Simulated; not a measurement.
# Preparing Li2S (Fm-3m) as a host crystal, part 2 of 2

Aim: the runs on the perfect crystal Li2S (Fm-3m) that a defect calculation needs first.

Plane-wave PAW DFT, PBE; relaxation of the host's cell and atoms; PAW set soft_1 (the session's first sound run).

So far: Set-up; Host cell relaxation; Defect free supercell relaxed in its symmetry.

### Step 4. Defect free supercell relaxed from displaced atoms

This step: plane-wave PAW DFT, PBE; relaxation of the defect-free supercell from random displacements, a test of the host's stability; PAW set soft_1.

Contents of pristine.rattled/input.yaml:

```yaml
crystal:
  lattice:
    - [-5.7057248547, 5.7057248547, 5.7057248547]
    - [5.7057248547, -5.7057248547, 5.7057248547]
    - [5.7057248547, 5.7057248547, -5.7057248547]
  atoms:
    - { symbol: Li, position: [0.0, 0.0, 0.25] }
    - { symbol: Li, position: [0.0, 0.25, 0.0] }
    - { symbol: Li, position: [0.0, 0.5, 0.75] }
    - { symbol: Li, position: [0.0, 0.75, 0.5] }
    - { symbol: Li, position: [0.25, 0.0, 0.0] }
    - { symbol: Li, position: [0.25, 0.25, 0.75] }
    - { symbol: Li, position: [0.25, 0.5, 0.5] }
    - { symbol: Li, position: [0.25, 0.75, 0.25] }
    - { symbol: Li, position: [0.5, 0.0, 0.75] }
    - { symbol: Li, position: [0.5, 0.25, 0.5] }
    - { symbol: Li, position: [0.5, 0.5, 0.25] }
    - { symbol: Li, position: [0.5, 0.75, 0.0] }
    - { symbol: Li, position: [0.75, 0.0, 0.5] }
    - { symbol: Li, position: [0.75, 0.25, 0.25] }
    - { symbol: Li, position: [0.75, 0.5, 0.0] }
    - { symbol: Li, position: [0.75, 0.75, 0.75] }
    - { symbol: Li, position: [0.0, 0.0, 0.75] }
    - { symbol: Li, position: [0.0, 0.25, 0.5] }
    - { symbol: Li, position: [0.0, 0.5, 0.25] }
    - { symbol: Li, position: [0.0, 0.75, 0.0] }
    - { symbol: Li, position: [0.25, 0.0, 0.5] }
    - { symbol: Li, position: [0.25, 0.25, 0.25] }
    - { symbol: Li, position: [0.25, 0.5, 0.0] }
    - { symbol: Li, position: [0.25, 0.75, 0.75] }
    - { symbol: Li, position: [0.5, 0.0, 0.25] }
    - { symbol: Li, position: [0.5, 0.25, 0.0] }
    - { symbol: Li, position: [0.5, 0.5, 0.75] }
    - { symbol: Li, position: [0.5, 0.75, 0.5] }
    - { symbol: Li, position: [0.75, 0.0, 0.0] }
    - { symbol: Li, position: [0.75, 0.25, 0.75] }
    - { symbol: Li, position: [0.75, 0.5, 0.5] }
    - { symbol: Li, position: [0.75, 0.75, 0.25] }
    - { symbol: S, position: [0.0, 0.0, 0.0] }
    - { symbol: S, position: [0.0, 0.25, 0.75] }
    - { symbol: S, position: [0.0, 0.5, 0.5] }
    - { symbol: S, position: [0.0, 0.75, 0.25] }
    - { symbol: S, position: [0.25, 0.0, 0.75] }
    - { symbol: S, position: [0.25, 0.25, 0.5] }
    - { symbol: S, position: [0.25, 0.5, 0.25] }
    - { symbol: S, position: [0.25, 0.75, 0.0] }
    - { symbol: S, position: [0.5, 0.0, 0.5] }
    - { symbol: S, position: [0.5, 0.25, 0.25] }
    - { symbol: S, position: [0.5, 0.5, 0.0] }
    - { symbol: S, position: [0.5, 0.75, 0.75] }
    - { symbol: S, position: [0.75, 0.0, 0.25] }
    - { symbol: S, position: [0.75, 0.25, 0.0] }
    - { symbol: S, position: [0.75, 0.5, 0.75] }
    - { symbol: S, position: [0.75, 0.75, 0.5] }
basis:
  ecutwfc: 420
  xc_grid: 2
hamiltonian:
  xc: pbe
  pseudopotentials: { kind: paw, paw: { folder: soft_1 } }
kpoints:
  mp_grid: { grid: [1, 1, 1] }
scf:
  occupations: { method: fermi_dirac, width: 0.01 }
  max_iter: 100
  lower_state_search: "off"
output:
  forces: true
relax:
  f_tol: 0.015
  max_steps: 120
  random_displacement: { amplitude: 0.06, seed: 4443 }
checkpoint:
  write: "../pristine.rattled.run"
  compress: false
  write_wavefunctions: false
  write_every: 100000
```

Command:

```sh
$ dft run input.yaml --threads 4 --pin off --max-ram 17899MiB --backend cpu --events-out ev --progress --plain --runs-dir out
```

Numbers of over 12 decimals in the logs are rounded to 6 here.

The log of the run:

```text
[...]
Crystal: 48 atoms, lattice volume = 743.006 Å³
Basis set: ecut = 420 eV, 14579 PW (Γ), exchange–correlation on 144×144×144 points (8 copies of the dense FFT grid, shifted against one another)
Bands: 144, of which v1, the nominal top of the filled ones, is band 96 counted from 1 (95 counted from 0)
Symmetry: 1 space group operations
k-points: 1
[...]
SCF iter   1: F=—  HF=-21047.829721 eV  |F-HF|=—  |Δ(HF+E_count)|=         —  Δρ=2.60e-2  dr2=5.23e0  ethr=3.10e-3  ⟨swp⟩=9.0  Hψ=819  notcnv=0  defer=19
[...]
SCF iter   7: F=-21047.080840 eV  HF=-21047.080840 eV  |F-HF|=1.01e-7  |Δ(HF+E_count)|=   1.43e-5  Δρ=6.83e-6  dr2=5.17e-7  ethr=2.93e-9  ⟨swp⟩=5.0  Hψ=378  notcnv=0
SCF 1 converged in 7 iterations: F = -21047.080840 eV  dr2 = 5.17e-7
[...]
relax step   1: F+E_penalty+E_count = -21047.08083990 eV  Δ(F+E_penalty+E_count) = +0.000e0 eV  max|allowed force component| = 3.907e-1 eV/Å  Δτ_max = 0.0000 Å  (7 SCF iters, dr2 threshold 5.63e-6 eV, accepted)
[...]
relax step   2: F+E_penalty+E_count = -21047.34199090 eV  Δ(F+E_penalty+E_count) = -2.612e-1 eV  max|allowed force component| = 1.680e-1 eV/Å  Δτ_max = 0.1073 Å  (5 SCF iters, dr2 threshold 9.54e-6 eV, accepted)
relax step   3: F+E_penalty+E_count = -21047.40509077 eV  Δ(F+E_penalty+E_count) = -6.310e-2 eV  max|allowed force component| = 6.022e-3 eV/Å  Δτ_max = 0.0615 Å  (6 SCF iters, dr2 threshold 1.76e-6 eV, accepted)
[...]
SCF iter   3: F=-21047.405091 eV  HF=-21047.405091 eV  |F-HF|=6.08e-9  |Δ(HF+E_count)|=   1.94e-9  Δρ=7.16e-7  dr2=4.19e-9  ethr=5.21e-11  ⟨swp⟩=4.0  Hψ=371  notcnv=0
SCF 4 converged in 3 iterations: F = -21047.405091 eV  dr2 = 4.19e-9
relax step   4: F+E_penalty+E_count = -21047.40509116 eV  Δ(F+E_penalty+E_count) = -3.820e-7 eV  max|allowed force component| = 6.113e-3 eV/Å  Δτ_max = 0.0000 Å  (3 SCF iters, accepted)
SCF converged after 3 iterations
Free energy (F): -21047.405091 eV
[...]
Internal energy: -21047.405091 eV  (E = F + TS)
E sigma→0 (E₀):  -21047.405091 eV
Fermi energy:    4.018664 eV
[...]
--- Forces (eV/Å), atoms counted from 1 ---
  atom   1  Li     0.00069100     0.00129711    -0.00274096
  atom   2  Li     0.00067663    -0.00129171    -0.00336643
  atom   3  Li    -0.00016695     0.00267063     0.00086226
  atom   4  Li    -0.00007475     0.00165207     0.00163280
  atom   5  Li     0.00137630    -0.00166720     0.00227505
  atom   6  Li     0.00143841    -0.00097962     0.00028464
  atom   7  Li    -0.00001855     0.00241215     0.00185727
  atom   8  Li    -0.00175871    -0.00101091    -0.00020941
  atom   9  Li     0.00006432     0.00067500     0.00083805
  atom  10  Li     0.00280560    -0.00362436     0.00119559
  atom  11  Li     0.00115158     0.00086522    -0.00314764
  atom  12  Li     0.00161496    -0.00057428    -0.00221001
  atom  13  Li    -0.00022764    -0.00206337     0.00207995
  atom  14  Li    -0.00013855     0.00219814     0.00071433
  atom  15  Li    -0.00035054    -0.00121714     0.00034946
  atom  16  Li    -0.00114607    -0.00161939    -0.00307539
  atom  17  Li     0.00100401    -0.00185682    -0.00067474
  atom  18  Li    -0.00293852     0.00285006    -0.00020199
  atom  19  Li     0.00181017     0.00208987     0.00165585
  atom  20  Li    -0.00253830    -0.00124732     0.00153661
  atom  21  Li     0.00065071    -0.00113837     0.00074079
  atom  22  Li    -0.00159188    -0.00187170    -0.00534158
  atom  23  Li     0.00119177    -0.00084193    -0.00148502
  atom  24  Li    -0.00034405     0.00001633     0.00018901
  atom  25  Li     0.00153331     0.00035362     0.00215835
  atom  26  Li     0.00257593     0.00298003     0.00319383
  atom  27  Li     0.00229102     0.00323000     0.00168664
  atom  28  Li    -0.00112024     0.00029764    -0.00156856
  atom  29  Li    -0.00112861    -0.00002091    -0.00221663
  atom  30  Li     0.00062848    -0.00250547    -0.00283354
  atom  31  Li    -0.00063674     0.00006464     0.00611256
  atom  32  Li    -0.00022918     0.00125154    -0.00073463
  atom  33  S     -0.00095363     0.00008628    -0.00292229
  atom  34  S     -0.00030970    -0.00067868    -0.00039827
  atom  35  S     -0.00238954     0.00270255     0.00114666
  atom  36  S     -0.00102349    -0.00183441     0.00037767
  atom  37  S      0.00047569     0.00008110     0.00277018
  atom  38  S     -0.00024999    -0.00043745     0.00013991
  atom  39  S     -0.00170362    -0.00088621    -0.00100077
  atom  40  S      0.00023906     0.00011211     0.00141592
  atom  41  S     -0.00171204    -0.00010593    -0.00154345
  atom  42  S      0.00201059     0.00035139     0.00076162
  atom  43  S      0.00152052    -0.00054890     0.00014470
  atom  44  S     -0.00070613     0.00184407    -0.00108913
  atom  45  S     -0.00018617    -0.00080258     0.00254172
  atom  46  S     -0.00087397    -0.00049914    -0.00189292
  atom  47  S     -0.00174093    -0.00062608    -0.00007612
  atom  48  S      0.00051386    -0.00013069     0.00006578
  max |Σ_I F_I| component: 5.45e-6 eV/Å
--- Relaxed structure (4 steps of the walk, 4 accepted, 0 SCFs on fresh bases) ---
  F+E_penalty+E_count = -21047.40509116 eV   max|allowed force component| = 6.113e-3 eV/Å
  atoms:
    - { symbol: Li, position: [0.000145, 0.000605, 0.249901] }
    - { symbol: Li, position: [0.000358, 0.250609, -4.543253416811055e-7] }
    - { symbol: Li, position: [-0.000146, 0.500427, 0.749852] }
    - { symbol: Li, position: [-0.000270, 0.750197, 0.499776] }
    - { symbol: Li, position: [0.249955, 0.000156, -7.080827713547289e-5] }
    - { symbol: Li, position: [0.249980, 0.250267, 0.749756] }
    - { symbol: Li, position: [0.249758, 0.500366, 0.499766] }
    - { symbol: Li, position: [0.250065, 0.750447, 0.250039] }
    - { symbol: Li, position: [0.499976, 0.000357, 0.749870] }
    - { symbol: Li, position: [0.500068, 0.250131, 0.499945] }
    - { symbol: Li, position: [0.500176, 0.500472, 0.249748] }
    - { symbol: Li, position: [0.500141, 0.750402, -0.000246] }
    - { symbol: Li, position: [0.750094, 0.000346, 0.500026] }
    - { symbol: Li, position: [0.749776, 0.250322, 0.249742] }
    - { symbol: Li, position: [0.749962, 0.500363, -6.684662090807036e-5] }
    - { symbol: Li, position: [0.750254, 0.750636, 0.750104] }
    - { symbol: Li, position: [0.000154, 0.000398, 0.749959] }
    - { symbol: Li, position: [-0.000157, 0.250501, 0.499868] }
    - { symbol: Li, position: [-0.000147, 0.500275, 0.249743] }
    - { symbol: Li, position: [1.1169511820730005e-5, 0.750449, 0.000126] }
    - { symbol: Li, position: [0.249959, 0.000287, 0.499910] }
    - { symbol: Li, position: [0.250454, 0.250779, 0.250119] }
    - { symbol: Li, position: [0.250176, 0.500462, -0.000145] }
    - { symbol: Li, position: [0.249914, 0.750290, 0.749842] }
    - { symbol: Li, position: [0.499936, 0.000138, 0.249810] }
    - { symbol: Li, position: [0.499697, 0.250073, -0.000407] }
    - { symbol: Li, position: [0.499805, 0.500249, 0.749570] }
    - { symbol: Li, position: [0.500109, 0.750462, 0.499962] }
    - { symbol: Li, position: [0.750179, 0.000616, -4.758276433175501e-5] }
    - { symbol: Li, position: [0.750303, 0.250512, 0.750064] }
    - { symbol: Li, position: [0.749607, 0.500128, 0.499903] }
    - { symbol: Li, position: [0.750024, 0.750485, 0.249837] }
    - { symbol: S, position: [0.000199, 0.000592, 9.75981584866613e-6] }
    - { symbol: S, position: [0.000111, 0.250433, 0.749918] }
    - { symbol: S, position: [-0.000245, 0.500338, 0.499809] }
    - { symbol: S, position: [3.0956043238883346e-5, 0.750434, 0.249979] }
    - { symbol: S, position: [0.249886, 0.000201, 0.749821] }
    - { symbol: S, position: [0.249990, 0.250396, 0.499861] }
    - { symbol: S, position: [0.250147, 0.500550, 0.249981] }
    - { symbol: S, position: [0.249960, 0.750281, -0.000119] }
    - { symbol: S, position: [0.500116, 0.000471, 0.500002] }
    - { symbol: S, position: [0.499936, 0.250235, 0.249790] }
    - { symbol: S, position: [0.500014, 0.500300, -0.000234] }
    - { symbol: S, position: [0.500001, 0.750447, 0.749853] }
    - { symbol: S, position: [0.749976, 0.000351, 0.249882] }
    - { symbol: S, position: [0.750064, 0.250433, -0.000114] }
    - { symbol: S, position: [0.750000, 0.500450, 0.749998] }
    - { symbol: S, position: [0.749993, 0.750357, 0.499898] }
```

Run time: 4.8 s. Hardware: 4 threads of Intel Xeon Platinum 8488C (Sapphire Rapids), shared host; peak memory 0.79 GiB.

Step by step:

| step | energy less that of the first step (eV) | largest force component (eV/Å) |
| --- | --- | --- |
| 1 | 0.0000 | 0.3907 |
| 2 | -0.2612 | 0.1680 |
| 3 | -0.3243 | 0.0060 |
| 4 | -0.3243 | 0.0061 |

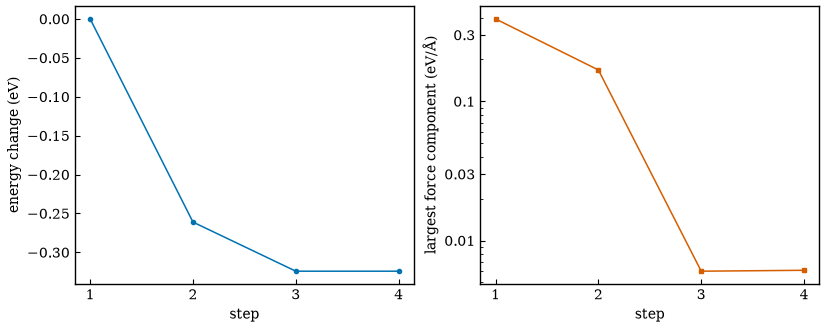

Energy and largest force along the relaxation.

The relaxation ends 6.8 meV an atom lower than the displaced start, with a largest force component of 0.0061 eV/Å.

### Step 5. Host on a dense mesh

This step: plane-wave PAW DFT, PBE; single point of the defect-free host, a test of the k-point sampling; PAW set soft_1.

System of this step: Li2S (Fm-3m). The structure is cubic, space group Fm-3m (No. 225). The conventional cell has a = 5.706 Å, b = 5.706 Å, c = 5.706 Å, α = 90.00°, β = 90.00°, γ = 90.00°. Li has 4 S at 2.47 Å nearest. Nearest to S lie 8 Li at 2.47 Å. Farther neighbours and most contacts between anions are not listed.

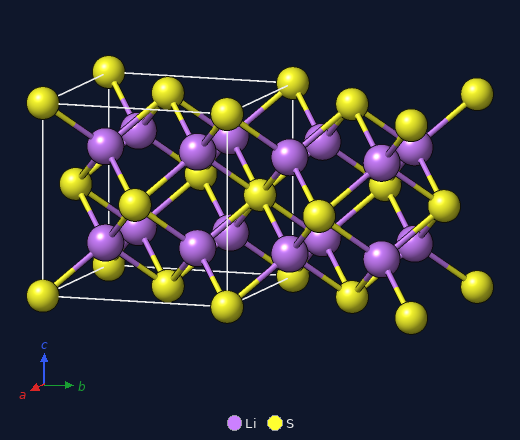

The cell of this step (lithium purple, sulfur yellow). 1×2×1 conventional cells are drawn. Some periodic images of atoms are drawn too.

Contents of dense/input.yaml:

```yaml
crystal:
  lattice:
    - [0.0, 2.8528624274, 2.8528624274]
    - [2.8528624274, 0.0, 2.8528624274]
    - [2.8528624274, 2.8528624274, 0.0]
  atoms:
    - { symbol: Li, position: [0.75, 0.75, 0.75] }
    - { symbol: Li, position: [0.25, 0.25, 0.25] }
    - { symbol: S, position: [0.0, 0.0, 0.0] }
basis:
  ecutwfc: 420
  xc_grid: 2
hamiltonian:
  xc: pbe
  pseudopotentials: { kind: paw, paw: { folder: soft_1 } }
kpoints:
  mp_grid: { grid: [8, 8, 8] }
scf:
  occupations: { method: fermi_dirac, width: 0.01 }
  max_iter: 100
  lower_state_search: "off"
checkpoint:
  write: "../dense.run"
  compress: false
  write_wavefunctions: false
  write_every: 100000
```

The log of the run:

```text
[...]
Crystal: 3 atoms, lattice volume = 46.438 Å³
Basis set: ecut = 420 eV, 893 PW (Γ), exchange–correlation on 54×54×54 points (8 copies of the dense FFT grid, shifted against one another)
Bands: 10, of which v1, the nominal top of the filled ones, is band 6 counted from 1 (5 counted from 0)
Symmetry: 48 space group operations
[...]
k-points: 29 of 512
[...]
SCF iter   1: F=—  HF=-1315.549489 eV  |F-HF|=—  |Δ(HF+E_count)|=         —  Δρ=2.56e-2  dr2=3.00e-1  ethr=3.10e-3  ⟨swp⟩=6.0  Hψ=2238  notcnv=0
[...]
SCF iter   7: F=-1315.507009 eV  HF=-1315.507009 eV  |F-HF|=4.31e-10  |Δ(HF+E_count)|=   1.34e-7  Δρ=1.81e-6  dr2=1.76e-9  ethr=8.33e-10  ⟨swp⟩=3.0  Hψ=683  notcnv=0
SCF 1 converged in 7 iterations: F = -1315.507009 eV  dr2 = 1.76e-9
[...]
SCF converged after 7 iterations
Free energy (F): -1315.507009 eV
[...]
Internal energy: -1315.507009 eV  (E = F + TS)
E sigma→0 (E₀):  -1315.507009 eV
Fermi energy:    3.994325 eV
[...]
```

It took 0.26 s on 4 threads; peak memory 0.33 GiB.

### Step 6. Defect free supercell at the zone centre

System of this step: Li2S (Fm-3m). The cell holds 48 atoms: 32 Li and 16 S. Cell: a = 9.883 Å, b = 9.883 Å, c = 9.883 Å, α = 109.5°, β = 109.5°, γ = 109.5°.

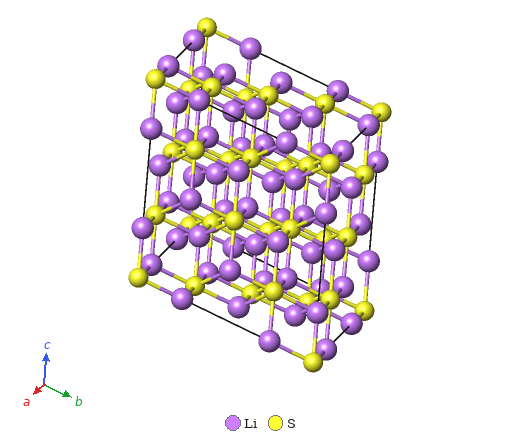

The cell of this step (lithium purple, sulfur yellow). Some periodic images of atoms are drawn too.

pristine.sampling_gamma/input.yaml, as its differences from pristine.rattled/input.yaml of step 4:

```diff
@@ -66,10 +66,4 @@
   lower_state_search: "off"
-output:
-  forces: true
-relax:
-  f_tol: 0.015
-  max_steps: 120
-  random_displacement: { amplitude: 0.06, seed: 4443 }
 checkpoint:
-  write: "../pristine.rattled.run"
+  write: "../pristine.sampling_gamma.run"
   compress: false
```

The log of the run:

```text
[...]
Crystal: 48 atoms, lattice volume = 743.006 Å³
Basis set: ecut = 420 eV, 14579 PW (Γ), exchange–correlation on 144×144×144 points (8 copies of the dense FFT grid, shifted against one another)
Bands: 144, of which v1, the nominal top of the filled ones, is band 96 counted from 1 (95 counted from 0)
Symmetry: 768 space group operations
[...]
k-points: 1
[...]
SCF iter   1: F=—  HF=-21048.079180 eV  |F-HF|=—  |Δ(HF+E_count)|=         —  Δρ=2.59e-2  dr2=5.06e0  ethr=3.10e-3  ⟨swp⟩=6.0  Hψ=627  notcnv=0  defer=14
[...]
SCF iter   4: F=—  HF=-21047.403371 eV  |F-HF|=—  |Δ(HF+E_count)|=   4.20e-2  Δρ=3.80e-4  dr2=1.24e-3  ethr=1.50e-5  ⟨swp⟩=3.0  Hψ=172  notcnv=0  defer=11
automatic band count: iteration 4 solves 111 bands in place of 144: the levels show a gap, and the empty bands left out lie too high to hold charge; the band table lists the bands solved (type scf.n_extra_bands for more)
SCF iter   5: F=—  HF=-21047.404629 eV  |F-HF|=—  |Δ(HF+E_count)|=   1.26e-3  Δρ=8.98e-5  dr2=3.91e-5  ethr=6.44e-7  ⟨swp⟩=2.0  Hψ=167  notcnv=0  defer=11
[...]
SCF iter   7: F=-21047.405215 eV  HF=-21047.405214 eV  |F-HF|=1.31e-7  |Δ(HF+E_count)|=   1.55e-5  Δρ=2.71e-6  dr2=4.97e-8  ethr=5.21e-11  ⟨swp⟩=2.0  Hψ=338  notcnv=0
SCF 1 converged in 7 iterations: F = -21047.405215 eV  dr2 = 4.97e-8
[...]
SCF converged after 7 iterations
Free energy (F): -21047.405215 eV
[...]
Internal energy: -21047.405215 eV  (E = F + TS)
E sigma→0 (E₀):  -21047.405215 eV
Fermi energy:    4.018618 eV
[...]
```

Run time: 1.2 s. Hardware: 4 threads; peak memory 0.77 GiB.

### Step 7. Defect free supercell at the quarter point

The supercell is run at one point off the zone centre, to see how far that sampling misses the dense mesh.

pristine.sampling_quarter/input.yaml, as its differences from pristine.sampling_gamma/input.yaml of step 6:

```diff
@@ -61,3 +61,3 @@
 kpoints:
-  mp_grid: { grid: [1, 1, 1] }
+  mp_grid: { grid: [1, 1, 1], shift: [0.25, 0.25, 0.25] }
 scf:
@@ -67,3 +67,3 @@
 checkpoint:
-  write: "../pristine.sampling_gamma.run"
+  write: "../pristine.sampling_quarter.run"
   compress: false
```

The log of the run:

```text
[...]
Crystal: 48 atoms, lattice volume = 743.006 Å³
Basis set: ecut = 420 eV, 14579 PW (Γ), exchange–correlation on 144×144×144 points (8 copies of the dense FFT grid, shifted against one another)
Bands: 144, of which v1, the nominal top of the filled ones, is band 96 counted from 1 (95 counted from 0)
Symmetry: 768 space group operations
[...]
k-points: 1
[...]
SCF iter   1: F=—  HF=-21048.674533 eV  |F-HF|=—  |Δ(HF+E_count)|=         —  Δρ=2.57e-2  dr2=4.88e0  ethr=3.10e-3  ⟨swp⟩=14.0  Hψ=1017  notcnv=0
[...]
SCF iter   8: F=-21047.982354 eV  HF=-21047.982353 eV  |F-HF|=3.54e-9  |Δ(HF+E_count)|=   2.21e-7  Δρ=4.39e-7  dr2=7.94e-10  ethr=2.98e-11  ⟨swp⟩=1.0  Hψ=299  notcnv=0
SCF 1 converged in 8 iterations: F = -21047.982354 eV  dr2 = 7.94e-10
[...]
SCF converged after 8 iterations
Free energy (F): -21047.982354 eV
[...]
Internal energy: -21047.982354 eV  (E = F + TS)
E sigma→0 (E₀):  -21047.982354 eV
Fermi energy:    4.631257 eV
[...]
```

The job ended after 2 s (4 threads; peak memory 1.1 GiB).

### Step 8. Summary of results

```
primitive cell vectors, lengths                                      : 4.035, 4.035, 4.035 Å
supercell relaxed in its symmetry less the displaced and relaxed one : 0.000 eV
energy an atom at the zone centre alone less that on the dense mesh  : 0.015 eV
energy an atom at one point at (¼, ¼, ¼) less that on the dense mesh : 0.003 eV
```

Step 2: The cell grew by 1.9 % in volume. Step 4: The energy fell by 0.324 eV from the randomly displaced start; the atoms end within 0.005 Å of the sites as typed, once the mean shift is taken out. The displaced cell ends within 0.01 eV of the symmetric one relaxed in its symmetry, so no lower structure shows in this supercell. All at zero temperature.

[Logs are printed without paths, hosts, clocks, repeated set-up lines and the standing remarks that a program may print on its own settings, such as how far it seeks lower states.]

[Hosts, paths, dates, database ids (printed as entryN), source tags and the programs' standing remarks are cut or masked in the printed files.]

[Runs of the host that timed out are not shown.]

[For some hosts the program warned that the k-mesh of the response run may be too coarse for force constants and the static dielectric constant; such warnings are not always shown.]
